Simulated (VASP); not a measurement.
# NiSb seen along its three axes

NiSb, hexagonal, space group P6₃/mmc (No. 194), with a = 3.865 Å and c = 5.027 Å. This is the relaxed structure, by PBEsol with D3(BJ) dispersion in VASP.

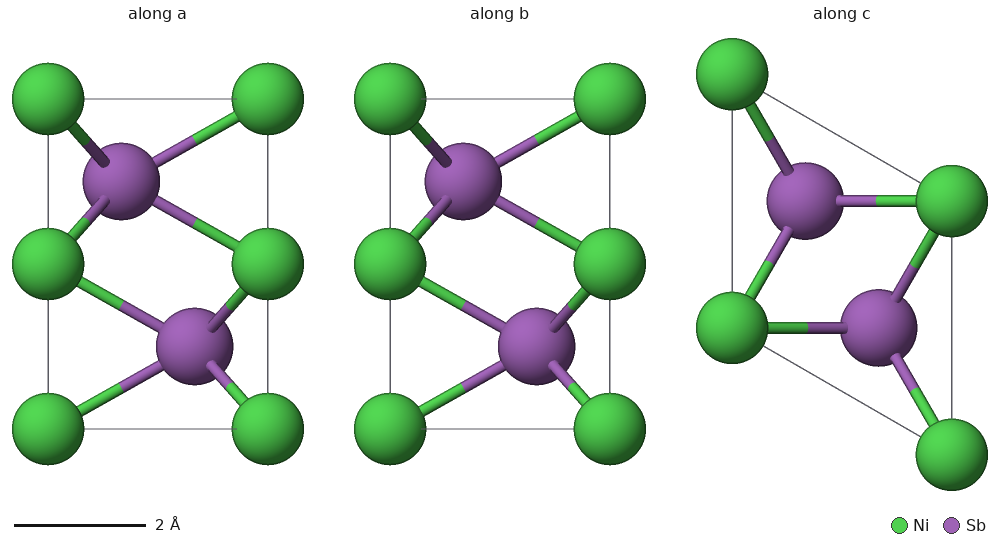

Down c the outline of the cell is a rhombus with angles of 60° and 120°, 3.87 Å on a side. The other two views show the cell's height c = 5.03 Å.

Atoms that lie behind one another merge in such a view: the 14 balls drawn show at 8 places down a, 8 places down b and 6 places down c.

Cost of the run (VASP, cell relaxation, PBEsol+D3(BJ), spin-polarised, NiSb, 4 atoms, k-mesh 12×12×8, cutoff 450 eV): 4 min of wall time on 8 MPI ranks of Intel Xeon Platinum 8259CL at 2.50GHz (Skylake/Cascade Lake), shared host.
